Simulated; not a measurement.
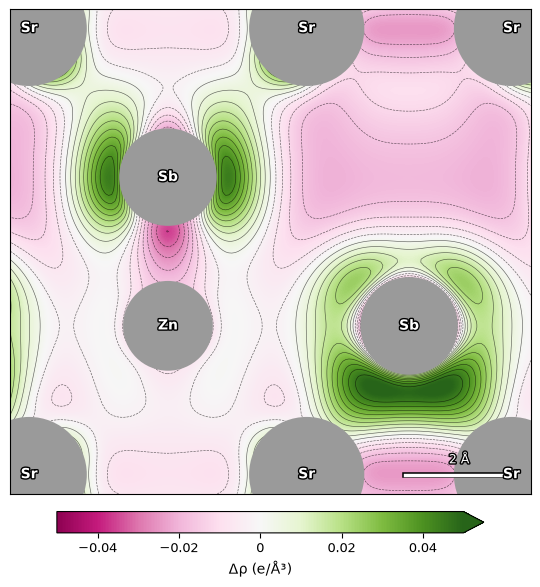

Figure. Sr2ZnSb2. Density of the crystal less the densities of its Sr sublattice and of the rest (Zn and Sb), each computed alone with the atoms in place (the rest with spin, the Sr sublattice without): a map on the (110) plane of the conventional cell, with grey discs over the atomic cores. Cores are masked to 1.0 Å (Sr), 0.8 Å (Zn) and 0.9 Å (Sb).

Space group P-6m2; the calculation finds a residual pressure of about −2 GPa at this fixed cell. No gap opens at this level; semilocal functionals can close small gaps. The cell comes from a database of computed structures, not from a measurement.

Method: DFT PBEsol, scalar-relativistic, plane waves, PAW.

Core electrons are frozen (PAW), so the fields are smoothed inside the atomic spheres.

### Which way does charge flow, and where does it go?

Over the whole cell, outside the masked cores, the largest gain, 0.05 e/Å³, lies 1.3 Å from an antimony nucleus and 2.0 Å from a strontium one, and the largest loss lies at the edge of the masked core of Sb.
About 0.4 e is rearranged for each Sr atom.
By Bader's partition Sr carries +1.32 e, so it gives electrons to the rest.

### What is E(crystal) − E(Sr sublattice) − E(rest) for each Sr atom?

E(crystal) − E(Sr sublattice) − E(rest) is −4.4 eV for each Sr atom (negative: bound). The references are the frozen sublattices, not the elements, so this isn't a formation energy. A moment in a sublattice run without spin would make it less negative.

Cost: 3 timed runs behind this (inputs of 2 to 5 atoms) took 6.7 to 60 s of wall time each, on 2 threads of Intel Xeon at 2.7 GHz. Launch command: `dft run input.yaml --threads 2 --pin off --max-ram 4096MiB --backend cpu --events-out ev --progress --plain --runs-dir out`. The hosts were shared, so the times are rough. The program was a development build.
